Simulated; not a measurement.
**HfN: density, localisation and related maps**

```xyz
8
Lattice="4.1886 0.0000 0.0000 0.0000 4.1886 0.0000 0.0000 0.0000 4.1886" Properties=species:S:1:pos:R:3 pbc="T T T"
Hf    0.0000    0.0000    0.0000
Hf    2.0943    2.0943    0.0000
Hf    2.0943    0.0000    2.0943
Hf    0.0000    2.0943    2.0943
N     2.0943    0.0000    0.0000
N     0.0000    2.0943    0.0000
N     0.0000    0.0000    2.0943
N     2.0943    2.0943    2.0943
```

Space group Fm-3m; computed pressure about 116 GPa in this cell; the program warned that no starting moments were given; spin-polarised, but the moments vanished.

Computed with an electronic-structure code, Kohn-Sham DFT of a periodic cell, RPBE, built-in PAW earlier set.

The density is the valence pseudo-density of a PAW calculation; it isn't the true density close to the nuclei.

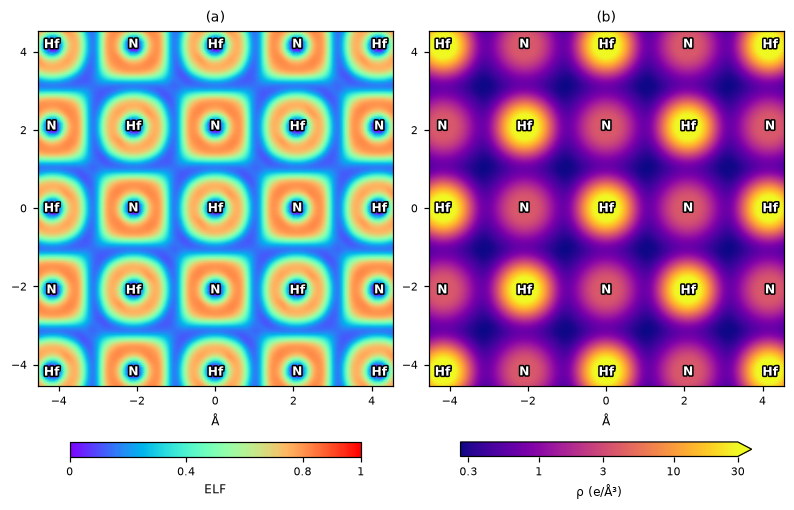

Figure 1. (a) electron localisation function; (b) valence electron density on the (010) plane of the conventional cell.

Q: Read the bonding off the picture.

A: The section cuts through Hf and N sites. Hf–N (2.09 Å): ρ at the midpoint is about 0.71 e/Å³; the ELF peaks at about 0.80 in the valence shell of N, 0.6 Å from its nucleus, and drops to about 0.15 between the two atoms: no shared electron pair shows on this line. Hf–Hf (2.96 Å): the density is about 0.26 e/Å³ at the midpoint; the ELF is about 0.15 at the midpoint; no localised pair shows between them. Between the atoms the lowest density in this plane is 0.26 e/Å³. The features right at Hf lie inside the PAW spheres, where the map follows smoothed inner orbitals and isn't to be read closely.

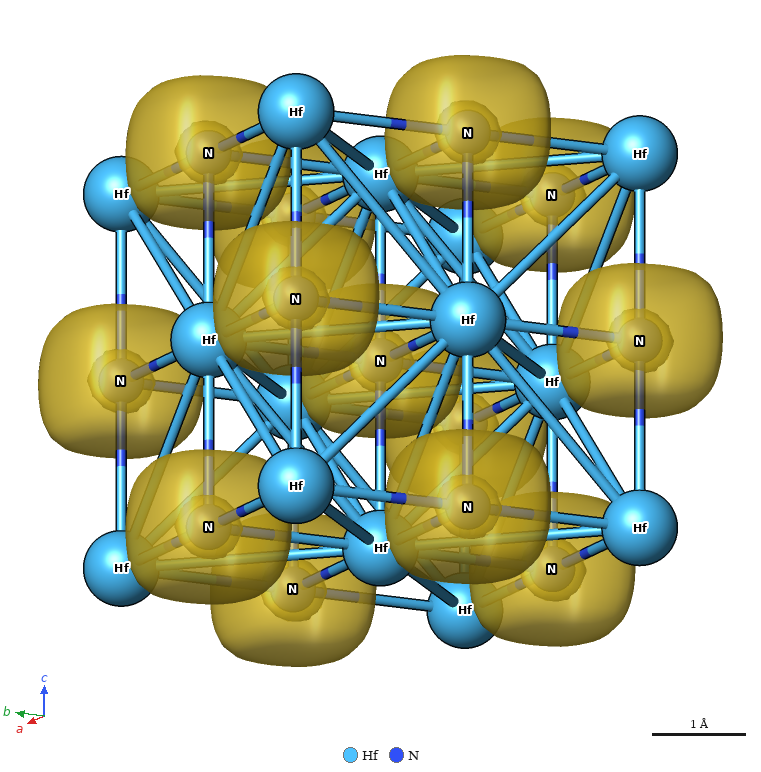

Figure 2. Isosurface of the ELF at 0.6 (yellow), seen at an oblique angle. Core shells and regions of very low density are left out. Sticks mark near contacts.

Q: Where are the electrons localised?

A: The ELF exceeds this value in four regions wrapped around N (the valence shell of each), counted in one cell of 8 atoms. Any copies at cell faces, edges or corners count once.

Q: Metal or insulator at this level of theory?

A: It is gapless in this calculation (a metal or semimetal).

The RPBE single point behind this (2 atoms in its input) took 3.1 s (wall time) on 2 threads of Arm Neoverse V2, with a peak memory of 0.38 GiB. Launch command: `dft run input.yaml --threads 2 --pin off --max-ram 5120MiB --backend cpu --events-out ev --progress --plain --runs-dir out`. The host was shared, and the program was a development build.
